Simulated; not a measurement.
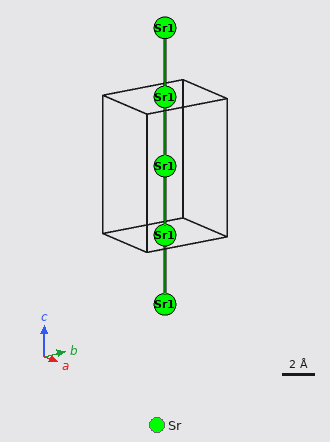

**Figure 1.** The structure as given in the input (ball-and-stick view of the 2 repeat of the cell, with the vacuum cut short, seen slightly off an axis; bonded neighbours outside the cell are drawn too; atoms are numbered from 1 in the order of the input). Near neighbours in the crystal (not all of them lie inside the picture): Sr has 2 Sr at 4.49 Å.

Sr: single-point calculation

- system: Sr (P6/mmm, 1 atom in the cell)
- method: DFT LDA, scalar-relativistic, plane waves, PAW, no spin polarisation

The structure derives from a Materials Project entry. It belongs to a series of runs on one base structure; here: strain -0.030 along x and y, +0.015 along z, atoms carried along. Figures and captions count atoms from 1; the log counts them from 0 in places.

## Log
```
Engine: dft, x86_64-unknown-linux-gnu
Pseudopotentials: kind: paw
Pseudopotential: Sr, paw, valence charge 10, recommended cutoff 420 eV (normal), Sr.paw
Functional definition: SPW92
  exchange = slater_x
  correlation = pw_c
Crystal: 1 atoms, lattice volume = 441.448 Å³
Basis set: ecut = 420 eV, 8649 PW (Γ)
Bands: 9, of which v1, the nominal top of the filled ones, is band 5 counted from 1 (4 counted from 0)
Symmetry: 24 space group operations
Space group: P6/mmm (ITA 191), of the structure as read, at distance tolerance 7.6e-5 Å
k-points: 35 of 288
Non-local potential: Sr, projectors of the file, l = 0: 3, l = 1: 2, l = 2: 2
PAW form: soft (Blöchl's): semilocal exchange-correlation on the pseudo side does not see the compensation charge
PAW frozen core: Sr, regenerated for the run's functional, and the local potential with it (the file was generated under x = pbe(κ = 0.804, μ = 0.2195149727645171), c = pbe(β = 0.06672455060314922))
PAW one-centre angular grid: Sr, 110 points (default); XC on 64 Gauss nodes
Initial density: superposition of atomic densities (neutral atoms: chi_scale 0, normalization atom), corrected by the library's trained network
Initial wavefunctions: pseudopotential atomic-orbital guess
Functional: x = slater, c = lda
SCF iter   1: F=—  HF=-3442.714712 eV  |F-HF|=—  |Δ(HF+E_count)|=         —  Δρ=1.46e-3  dr2=8.78e-3  ethr=1.77e-3  ⟨swp⟩=9.2  Hψ=3341  notcnv=0
preconditioner: auto → Resta (q_TF=auto, 1.451 Å⁻¹)  ε∞=2.6  [insulator: Δε(μ)=0.456 eV  Ē_g=2.001 eV  σ=0.050 eV  W_gap=1.00  n_scr=20 (ndim 8)  ℏωp=2.5 eV  f_vac=0.607  D(μ)=0.00/eV (n_scr^D=0)  ε∞_Penn≈2.6  vacuum switching on, ρ_ref=2.9e-4 e/Å³]
SCF iter   2: F=—  HF=-3442.715609 eV  |F-HF|=—  |Δ(HF+E_count)|=   8.97e-4  Δρ=6.10e-4  dr2=2.06e-3  ethr=8.78e-5  ⟨swp⟩=2.6  Hψ=725  notcnv=0
SCF iter   3: F=—  HF=-3442.715671 eV  |F-HF|=—  |Δ(HF+E_count)|=   6.13e-5  Δρ=1.86e-4  dr2=3.15e-4  ethr=2.06e-5  ⟨swp⟩=2.2  Hψ=431  notcnv=0
SCF iter   4: F=—  HF=-3442.715743 eV  |F-HF|=—  |Δ(HF+E_count)|=   7.22e-5  Δρ=4.48e-5  dr2=3.07e-5  ethr=3.15e-6  ⟨swp⟩=1.5  Hψ=333  notcnv=0
SCF iter   5: F=—  HF=-3442.715790 eV  |F-HF|=—  |Δ(HF+E_count)|=   4.74e-5  Δρ=1.58e-5  dr2=2.77e-6  ethr=3.07e-7  ⟨swp⟩=1.6  Hψ=336  notcnv=0
SCF iter   6: F=-3442.715792 eV  HF=-3442.715792 eV  |F-HF|=5.54e-8  |Δ(HF+E_count)|=   1.52e-6  Δρ=2.38e-6  dr2=3.51e-8  ethr=1.00e-9  ⟨swp⟩=6.6  Hψ=2184  notcnv=0
SCF 1 converged in 6 iterations: F = -3442.715792 eV  dr2 = 3.51e-8
  greatest PAW one-centre occupation: 0.990 electrons in one spin orbital (limit 2), on the Sr atom at site 0 (counted from 0), in its partial waves of l = 0
SCF converged after 6 iterations
Free energy (F): -3442.715792 eV
Harris-Foulkes:  -3442.715792 eV  (|F-HF|=5.54e-8)
Internal energy: -3442.715792 eV  (E = F + TS)
E sigma→0 (E₀):  -3442.715792 eV
Fermi energy:    -1.189336 eV
--- Per-component energies (eV) ---
  E_band       = -212.877970
  E_kinetic    = 237.108573
  E_local      = -1377.122316  (includes V_loc(G=0)·N_el)
  E_nonlocal   = 208.908099
  E_hartree    = 458.463584
  E_xc         = -166.364587
  E_vxc        = -154.972712  (∫ρ·V_xc dr)
  E_paw        = -2597.371209  (= ΣΔE_a)
  E_vpaw       = -43.727239  (= ΣTr[D̂ρ^β])
  E_aug_tail   = -0.000002  (compensation charges beyond the density's cutoff)
  E_ewald      = -206.632070
  E_core_change = 0.294135  (= ΣΔE_core)
  E_smearing   = -0.000000  (= −TS)
  E_closure    = -0.000000  (closes the sum)
  Σ components = -3442.715792   (vs F -3442.715792, Δ=0.00e0)
--- Forces (eV/Å), atoms counted from 1 ---
  atom   1  Sr     0.00000000     0.00000000    -0.00000000
  max |Σ_I F_I| component: 1.05e-30 eV/Å
--- Stress (GPa, compression-positive) ---
       -0.001691       0.000000      -0.000000
        0.000000      -0.001691      -0.000000
       -0.000000      -0.000000      -0.047534
  P = ⅓ Tr σ = -0.0170 GPa (-0.170 kbar)
--- Band table (eV; the first three rows and the last of 35) ---
  k-point 0: bands = ["-39.5039", "-21.4863", "-21.4863", "-21.3632", "-3.3512", "-0.7681", "-0.6374", "-0.6374", "-0.3757"]
  k-point 1: bands = ["-39.5036", "-21.4856", "-21.4856", "-21.3715", "-3.1885", "-0.6737", "-0.6405", "-0.6405", "-0.3156"]
  k-point 2: bands = ["-39.5028", "-21.4838", "-21.4838", "-21.3915", "-2.7256", "-0.6804", "-0.6804", "-0.4730", "-0.1584"]
  k-point 34: bands = ["-39.5017", "-21.4813", "-21.4813", "-21.4195", "-1.4180", "-0.9481", "-0.8090", "-0.8090", "0.1089"]
```

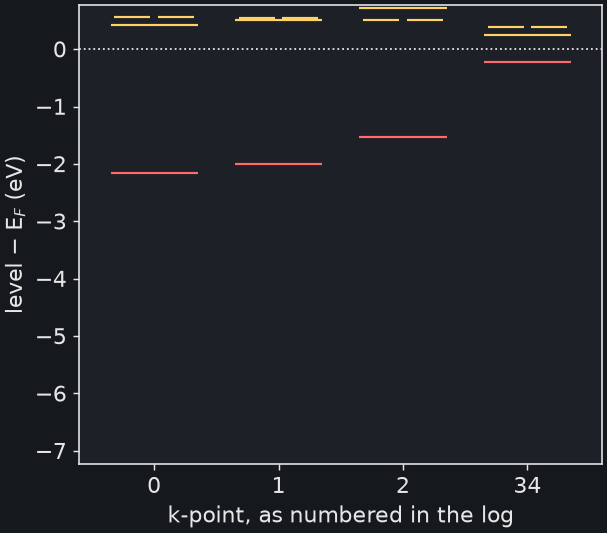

**Figure 2.** Kohn–Sham levels near the Fermi level (dotted) at the few k-points that the log prints; levels within 0.02 eV of each other stand side by side. Among these points the highest filled and lowest empty levels are 0.47 eV apart; the gap on the full mesh, 0.45 eV, has an edge at a point that isn't printed.

This output came from the following input.

## Input
```yaml
crystal:
  lattice:
    - [10.6580010668, 0.0, 0.0]
    - [-5.3290005334, 9.2300996774, 0.0]
    - [0.0, 0.0, 4.4874285886]
  atoms:
    - { symbol: Sr, position: [0.0, 0.0, 0.0] }
basis:
  ecutwfc: 420
kpoints:
  mp_grid: { grid: [6, 6, 8] }
hamiltonian:
  xc: lda
scf:
  occupations: { method: gaussian, width: 0.05 }
output:
  forces: true
  stress: true
  eigenvalues: true
```

Run as:
```bash
dft run input.yaml --threads 1 --pin off --max-ram 1228MiB --backend cpu --events-out ev --progress --plain --runs-dir out
```

## Summary

| quantity | value |
| --- | --- |
| outcome | converged |
| space group (tolerance 0.01 Å) | P6/mmm (191) |
| electrons treated | 10 |
| free energy | −3442.7158 eV |
| Fermi energy | −1.189 eV |
| gap on the k-point mesh | 0.45 eV |
| pressure | −0.02 GPa |
| largest force (length of the vector) | under 0.001 eV/Å |
| hardware | 1 thread of an x86-64 CPU, shared host |
| wall time | 4.2 s |
| peak memory | 0.55 GiB |
